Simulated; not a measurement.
# Which transitions make the dielectric constant of InP?

InP in the cubic space group F4̄3m, a = 5.879 Å. The program computed the response with PBEsol, from independent transitions between the bands, on a mesh of 10 × 10 × 10 k-points with the bands interpolated in between, with Gaussian lines of 0.17 eV full width.

All transitions between bands add to the electrons' share of the dielectric constant, ε∞, each weighted by the inverse of its energy.

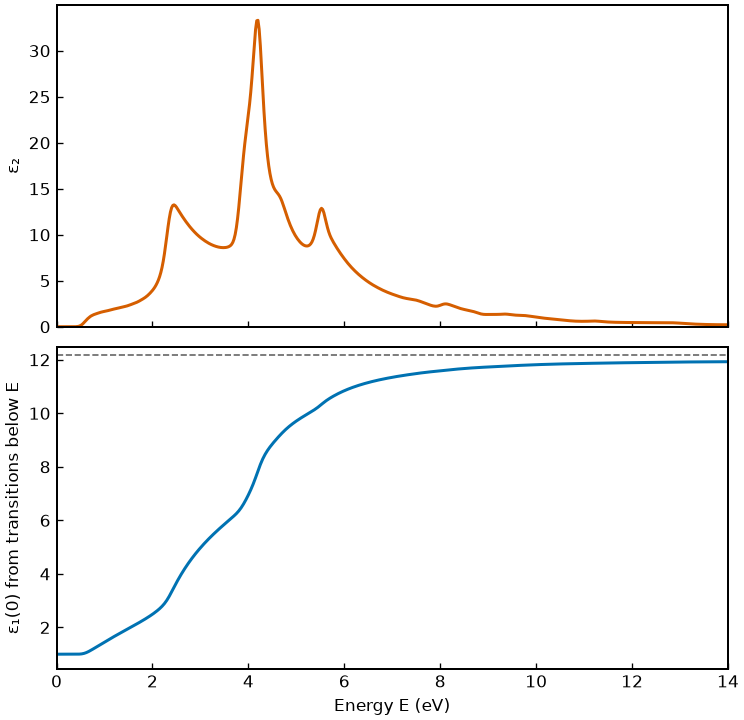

The lower curve adds up the transitions by ε₁(0) = 1 + (2/π) ∫ ε₂(E)/E dE, from zero to the energy on the axis. The dashed line marks where the run's own curve of ε₁ starts, 12.18. Half of what exceeds 1 is reached at 3.9 eV; transitions above 8 eV add 0.59. The integral ends at 11.93, so a small part comes from transitions beyond the plot. Weighted with E instead of 1/E, the same integral counts electrons: up to 14 eV it comes to 7.3 electrons for each InP.

Without local fields ε∞ as a rule comes out larger than with them. Excitons are missing, so measured absorption is stronger near its onset. PBEsol as a rule gives too small a gap, and with it too large a dielectric constant. Spin–orbit coupling, sizeable for In, isn't included.

Measured cost: 6.3 s on 4 threads of Arm Neoverse V2, shared host (SCF, optical response and bands, PBEsol, InP, 2 atoms, k-mesh 7×7×7, cutoff 420 eV, dense mesh 10×10×10).
